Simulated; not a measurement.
# KPF6 (R-3): the host for defect calculations

Aim: the runs on the perfect crystal KPF6 (R-3) that a defect calculation needs first.

Calculated with an electronic-structure code; plane-wave PAW DFT, PBEsol; single point of the host's primitive cell on a dense mesh, in the first sound run; inputs show where later runs differ.

### 1. The starting structure

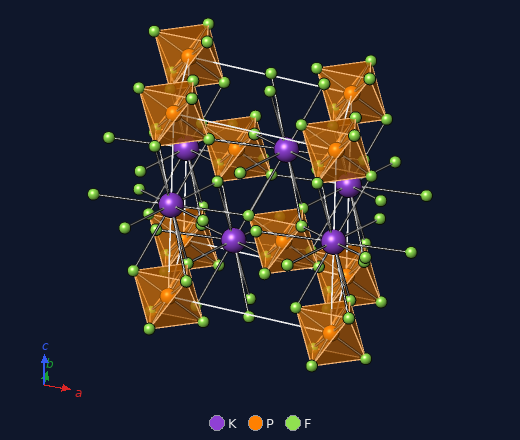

The starting structure, seen slightly off an axis (potassium purple, phosphorus orange, fluorine green). This picture shows the conventional cell, with its axes. Some periodic images of atoms are drawn too.

### 2. Primitive cell on a dense mesh

A dense mesh gives the host's converged energy, against which the supercell's sampling is tested.

Contents of dense/input.yaml:

```yaml
crystal:
  lattice:
    - [3.6529428032, 2.1090275107, 2.3586956898]
    - [-3.6529428032, 2.1090275107, 2.3586956898]
    - [0.0, -4.2180550215, 2.3586956898]
  atoms:
    - { symbol: K, position: [0.5, 0.5, 0.5] }
    - { symbol: P, position: [1.0, 0.0, 0.0] }
    - { symbol: F, position: [0.2489950545, 0.9250307762, 0.2268397991] }
    - { symbol: F, position: [0.2268397991, 0.2489950545, 0.9250307762] }
    - { symbol: F, position: [0.0749692238, 0.7731602009, 0.7510049455] }
    - { symbol: F, position: [0.7731602009, 0.7510049455, 0.0749692238] }
    - { symbol: F, position: [0.7510049455, 0.0749692238, 0.7731602009] }
    - { symbol: F, position: [0.9250307762, 0.2268397991, 0.2489950545] }
basis:
  ecutwfc: 340
  xc_grid: 2
hamiltonian:
  xc: pbesol
kpoints:
  mp_grid: { grid: [6, 6, 6] }
scf:
  occupations: { method: fermi_dirac, width: 0.01 }
  max_iter: 80
```

Command:

```sh
$ dft run input.yaml --threads 4 --pin off --max-ram 7536MiB --backend cpu --events-out ev --progress --plain --runs-dir out
```

Numbers of over 12 decimals in the logs are rounded to 6 here.

The log of the run:

```text
Warning: basis.ecutwfc = 340 eV is below the records' recommended 420 eV, and the density's cutoff is lower with it unless basis.ecutrho_ratio is high enough to keep the records' density cutoff: compare with a run at a higher cutoff
Engine: dft, x86_64-unknown-linux-gnu
Pseudopotentials: kind: paw
Pseudopotential: K, paw, valence charge 9, recommended cutoff 420 eV (normal), K.paw
Pseudopotential: P, paw, valence charge 5, recommended cutoff 420 eV (normal), P.paw
Pseudopotential: F, paw, valence charge 7, recommended cutoff 420 eV (normal), F.paw
Functional definition: PBEsol
  exchange = pbesol_x
  correlation = pbesol_c
Crystal: 8 atoms, lattice volume = 109.031 Å³
Basis set: ecut = 340 eV, 1525 PW (Γ), exchange–correlation on 60×60×60 points (8 copies of the dense FFT grid, shifted against one another)
Bands: 36, of which v1, the nominal top of the filled ones, is band 28 counted from 1 (27 counted from 0)
Symmetry: 6 space group operations
Space group: R-3 (ITA 148), of the structure as read, at distance tolerance 4.8e-5 Å
k-points: 40 of 216
Non-local potential: K, projectors of the file, l = 0: 3, l = 1: 2, l = 2: 2
Non-local potential: P, projectors of the file, l = 0: 2, l = 1: 2, l = 2: 2
Non-local potential: F, projectors of the file, l = 0: 2, l = 1: 2, l = 2: 1
PAW form: soft (Blöchl's): semilocal exchange-correlation on the pseudo side does not see the compensation charge
PAW frozen core: K, regenerated for the run's functional, and the local potential with it (the file was generated under x = pbe(κ = 0.804, μ = 0.219515), c = pbe(β = 0.066725))
PAW frozen core: P, regenerated for the run's functional, and the local potential with it (the file was generated under x = pbe(κ = 0.804, μ = 0.219515), c = pbe(β = 0.066725))
PAW frozen core: F, regenerated for the run's functional, and the local potential with it (the file was generated under x = pbe(κ = 0.804, μ = 0.219515), c = pbe(β = 0.066725))
PAW one-centre angular grid: K, 110 points (default); XC on 64 Gauss nodes
PAW one-centre angular grid: P, 110 points (default); XC on 64 Gauss nodes
PAW one-centre angular grid: F, 110 points (default); XC on 64 Gauss nodes
Initial density: superposition of atomic densities (neutral atoms: chi_scale 0, normalization atom), corrected by the library's trained network
Initial wavefunctions: pseudopotential atomic-orbital guess
Functional: x = pbesol(κ = 0.804, μ = 0.123457), c = pbesol(β = 0.046)
SCF iter   1: F=—  HF=-7063.786332 eV  |F-HF|=—  |Δ(HF+E_count)|=         —  Δρ=2.04e-2  dr2=1.78e-1  ethr=1.77e-3  ⟨swp⟩=8.0  Hψ=7539  notcnv=0
preconditioner: auto → Resta (q_TF=auto, 2.442 Å⁻¹)  ε∞=2.8  [insulator: Δε(μ)=7.089 eV  Ē_g=19.674 eV  σ=0.010 eV  W_gap=1.00  n_scr=24 (ndim 8)  ℏωp=26.6 eV  f_vac=0.185  D(μ)=0.00/eV (n_scr^D=0)  ε∞_Penn≈2.8]
SCF iter   2: F=—  HF=-7063.728574 eV  |F-HF|=—  |Δ(HF+E_count)|=   5.78e-2  Δρ=3.54e-3  dr2=3.37e-3  ethr=3.17e-4  ⟨swp⟩=3.0  Hψ=3147  notcnv=0  defer=79
SCF iter   3: F=—  HF=-7063.730550 eV  |F-HF|=—  |Δ(HF+E_count)|=   1.98e-3  Δρ=1.91e-3  dr2=6.97e-4  ethr=6.02e-6  ⟨swp⟩=2.2  Hψ=2311  notcnv=0  defer=39
automatic band count: iteration 3 solves 35 bands in place of 36: the levels show a gap, and the empty bands left out lie too high to hold charge; the band table lists the bands solved (type scf.n_extra_bands for more)
SCF iter   4: F=—  HF=-7063.731581 eV  |F-HF|=—  |Δ(HF+E_count)|=   1.03e-3  Δρ=2.51e-4  dr2=2.17e-5  ethr=1.24e-6  ⟨swp⟩=2.0  Hψ=2674  notcnv=0  defer=39
SCF iter   5: F=—  HF=-7063.731513 eV  |F-HF|=—  |Δ(HF+E_count)|=   6.81e-5  Δρ=3.18e-5  dr2=8.43e-7  ethr=3.87e-8  ⟨swp⟩=2.5  Hψ=2475  notcnv=0  defer=39
SCF iter   6: F=-7063.731513 eV  HF=-7063.731513 eV  |F-HF|=2.03e-8  |Δ(HF+E_count)|=   3.93e-7  Δρ=5.32e-6  dr2=3.23e-8  ethr=1.95e-10  ⟨swp⟩=3.0  Hψ=3443  notcnv=0
SCF 1 converged in 6 iterations: F = -7063.731513 eV  dr2 = 3.23e-8
  greatest PAW one-centre occupation: 0.986 electrons in one spin orbital (limit 2), on the K atom at site 0 (counted from 0), in its partial waves of l = 0
SCF converged after 6 iterations
Free energy (F): -7063.731513 eV
Harris-Foulkes:  -7063.731513 eV  (|F-HF|=2.03e-8)
Internal energy: -7063.731513 eV  (E = F + TS)
E sigma→0 (E₀):  -7063.731513 eV
Fermi energy:    4.106287 eV
--- Per-component energies (eV) ---
  E_band       = -436.618455
  E_kinetic    = 1589.735713
  E_local      = -4758.978507  (includes V_loc(G=0)·N_el)
  E_nonlocal   = 472.630344
  E_hartree    = 1764.928111
  E_xc         = -671.932304
  E_vxc        = -840.270423  (∫ρ·V_xc dr)
  E_paw        = -2475.111360  (= ΣΔE_a)
  E_vpaw       = -429.623430  (= ΣTr[D̂ρ^β])
  E_aug_tail   = 0.035012  (compensation charges beyond the density's cutoff)
  E_ewald      = -2985.447160
  E_core_change = 0.408637  (= ΣΔE_core)
  E_smearing   = -0.000000  (= −TS)
  E_closure    = 0.000000  (closes the sum)
  Σ components = -7063.731513   (vs F -7063.731513, Δ=0.00e0)
```

The job ended after 1.6 s (4 threads of Intel Xeon 6975P-C (Granite Rapids), shared host; peak memory 0.57 GiB; 3.2 s of CPU time).

### 3. Self-consistent run

This step: plane-wave PAW DFT, PBEsol; single point of the defect-free supercell, a test of its k-points.

System of this step: KPF6 (R-3). The cell holds 64 atoms: 8 K, 8 P and 48 F. Its edges and angles: a = 9.665 Å, b = 9.665 Å, c = 9.665 Å, α = 98.2°, β = 98.2°, γ = 98.2°.

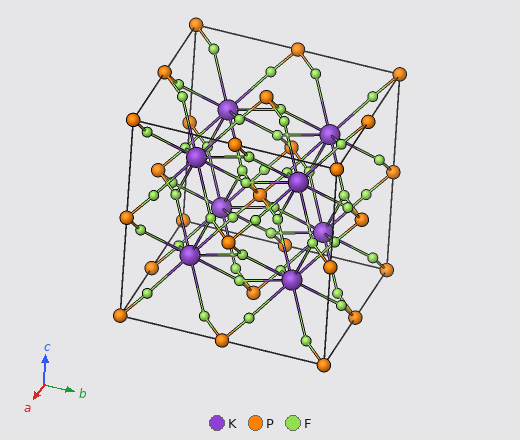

The cell of this step (potassium purple, phosphorus orange, fluorine green). Bonds to atoms that aren't drawn are left out. Some periodic images of atoms are drawn too.

Contents of pristine.sampling/input.yaml:

```yaml
crystal:
  lattice:
    - [7.3058856063, 4.2180550215, 4.7173913795]
    - [-7.3058856063, 4.2180550215, 4.7173913795]
    - [0.0, -8.436110043, 4.7173913795]
  atoms:
    - { symbol: K, position: [0.25, 0.25, 0.25] }
    - { symbol: P, position: [0.0, 0.0, 0.0] }
    - { symbol: F, position: [0.1244975272, 0.4625153881, 0.1134198996] }
    - { symbol: F, position: [0.1134198996, 0.1244975272, 0.4625153881] }
    - { symbol: F, position: [0.0374846119, 0.3865801004, 0.3755024728] }
    - { symbol: F, position: [0.3865801004, 0.3755024728, 0.0374846119] }
    - { symbol: F, position: [0.3755024728, 0.0374846119, 0.3865801004] }
    - { symbol: F, position: [0.4625153881, 0.1134198996, 0.1244975272] }
    - { symbol: K, position: [0.25, 0.25, 0.75] }
    - { symbol: P, position: [0.0, 0.0, 0.5] }
    - { symbol: F, position: [0.1244975272, 0.4625153881, 0.6134198996] }
    - { symbol: F, position: [0.1134198996, 0.1244975272, 0.9625153881] }
    - { symbol: F, position: [0.0374846119, 0.3865801004, 0.8755024728] }
    - { symbol: F, position: [0.3865801004, 0.3755024728, 0.5374846119] }
    - { symbol: F, position: [0.3755024728, 0.0374846119, 0.8865801004] }
    - { symbol: F, position: [0.4625153881, 0.1134198996, 0.6244975272] }
    - { symbol: K, position: [0.25, 0.75, 0.25] }
    - { symbol: P, position: [0.0, 0.5, 0.0] }
    - { symbol: F, position: [0.1244975272, 0.9625153881, 0.1134198996] }
    - { symbol: F, position: [0.1134198996, 0.6244975272, 0.4625153881] }
    - { symbol: F, position: [0.0374846119, 0.8865801004, 0.3755024728] }
    - { symbol: F, position: [0.3865801004, 0.8755024728, 0.0374846119] }
    - { symbol: F, position: [0.3755024728, 0.5374846119, 0.3865801004] }
    - { symbol: F, position: [0.4625153881, 0.6134198996, 0.1244975272] }
    - { symbol: K, position: [0.25, 0.75, 0.75] }
    - { symbol: P, position: [0.0, 0.5, 0.5] }
    - { symbol: F, position: [0.1244975272, 0.9625153881, 0.6134198996] }
    - { symbol: F, position: [0.1134198996, 0.6244975272, 0.9625153881] }
    - { symbol: F, position: [0.0374846119, 0.8865801004, 0.8755024728] }
    - { symbol: F, position: [0.3865801004, 0.8755024728, 0.5374846119] }
    - { symbol: F, position: [0.3755024728, 0.5374846119, 0.8865801004] }
    - { symbol: F, position: [0.4625153881, 0.6134198996, 0.6244975272] }
    - { symbol: K, position: [0.75, 0.25, 0.25] }
    - { symbol: P, position: [0.5, 0.0, 0.0] }
    - { symbol: F, position: [0.6244975272, 0.4625153881, 0.1134198996] }
    - { symbol: F, position: [0.6134198996, 0.1244975272, 0.4625153881] }
    - { symbol: F, position: [0.5374846119, 0.3865801004, 0.3755024728] }
    - { symbol: F, position: [0.8865801004, 0.3755024728, 0.0374846119] }
    - { symbol: F, position: [0.8755024728, 0.0374846119, 0.3865801004] }
    - { symbol: F, position: [0.9625153881, 0.1134198996, 0.1244975272] }
    - { symbol: K, position: [0.75, 0.25, 0.75] }
    - { symbol: P, position: [0.5, 0.0, 0.5] }
    - { symbol: F, position: [0.6244975272, 0.4625153881, 0.6134198996] }
    - { symbol: F, position: [0.6134198996, 0.1244975272, 0.9625153881] }
    - { symbol: F, position: [0.5374846119, 0.3865801004, 0.8755024728] }
    - { symbol: F, position: [0.8865801004, 0.3755024728, 0.5374846119] }
    - { symbol: F, position: [0.8755024728, 0.0374846119, 0.8865801004] }
    - { symbol: F, position: [0.9625153881, 0.1134198996, 0.6244975272] }
    - { symbol: K, position: [0.75, 0.75, 0.25] }
    - { symbol: P, position: [0.5, 0.5, 0.0] }
    - { symbol: F, position: [0.6244975272, 0.9625153881, 0.1134198996] }
    - { symbol: F, position: [0.6134198996, 0.6244975272, 0.4625153881] }
    - { symbol: F, position: [0.5374846119, 0.8865801004, 0.3755024728] }
    - { symbol: F, position: [0.8865801004, 0.8755024728, 0.0374846119] }
    - { symbol: F, position: [0.8755024728, 0.5374846119, 0.3865801004] }
    - { symbol: F, position: [0.9625153881, 0.6134198996, 0.1244975272] }
    - { symbol: K, position: [0.75, 0.75, 0.75] }
    - { symbol: P, position: [0.5, 0.5, 0.5] }
    - { symbol: F, position: [0.6244975272, 0.9625153881, 0.6134198996] }
    - { symbol: F, position: [0.6134198996, 0.6244975272, 0.9625153881] }
    - { symbol: F, position: [0.5374846119, 0.8865801004, 0.8755024728] }
    - { symbol: F, position: [0.8865801004, 0.8755024728, 0.5374846119] }
    - { symbol: F, position: [0.8755024728, 0.5374846119, 0.8865801004] }
    - { symbol: F, position: [0.9625153881, 0.6134198996, 0.6244975272] }
basis:
  ecutwfc: 340
  xc_grid: 2
hamiltonian:
  xc: pbesol
kpoints:
  mp_grid: { grid: [1, 1, 1] }
scf:
  occupations: { method: fermi_dirac, width: 0.01 }
  max_iter: 80
```

The log of the run:

```text
[...]
Crystal: 64 atoms, lattice volume = 872.245 Å³
Basis set: ecut = 340 eV, 12393 PW (Γ), exchange–correlation on 120×120×120 points (8 copies of the dense FFT grid, shifted against one another)
Bands: 288, of which v1, the nominal top of the filled ones, is band 224 counted from 1 (223 counted from 0)
Symmetry: 48 space group operations
[...]
k-points: 1
[...]
SCF iter   1: F=—  HF=-56510.112296 eV  |F-HF|=—  |Δ(HF+E_count)|=         —  Δρ=2.04e-2  dr2=1.42e0  ethr=1.77e-3  ⟨swp⟩=9.0  Hψ=1564  notcnv=0  defer=33
[...]
SCF iter   6: F=-56509.674551 eV  HF=-56509.674551 eV  |F-HF|=1.11e-7  |Δ(HF+E_count)|=   3.21e-6  Δρ=5.86e-6  dr2=2.33e-7  ethr=1.95e-10  ⟨swp⟩=3.0  Hψ=656  notcnv=0
SCF 1 converged in 6 iterations: F = -56509.674551 eV  dr2 = 2.33e-7
[...]
SCF converged after 6 iterations
Free energy (F): -56509.674551 eV
[...]
Internal energy: -56509.674551 eV  (E = F + TS)
E sigma→0 (E₀):  -56509.674551 eV
Fermi energy:    4.106931 eV
[...]
```

Run time: 1.6 s. Hardware: 4 threads; peak memory 0.97 GiB.

This step gave:

| Property | Result |
| --- | --- |
| energy over dense mesh | 0.002774 eV/atom |

(Part 1 of 3 ends here.)

[Logs are printed without paths, hosts, clocks, repeated set-up lines and the standing remarks that a program may print on its own settings, such as how far it seeks lower states.]

[Hosts, paths, dates, database ids (printed as entryN), source tags and the programs' standing remarks are cut or masked in the printed files.]

[Runs of the host that timed out are not shown.]

[For some hosts the program warned that the k-mesh of the response run may be too coarse for force constants and the static dielectric constant; such warnings are not always shown.]
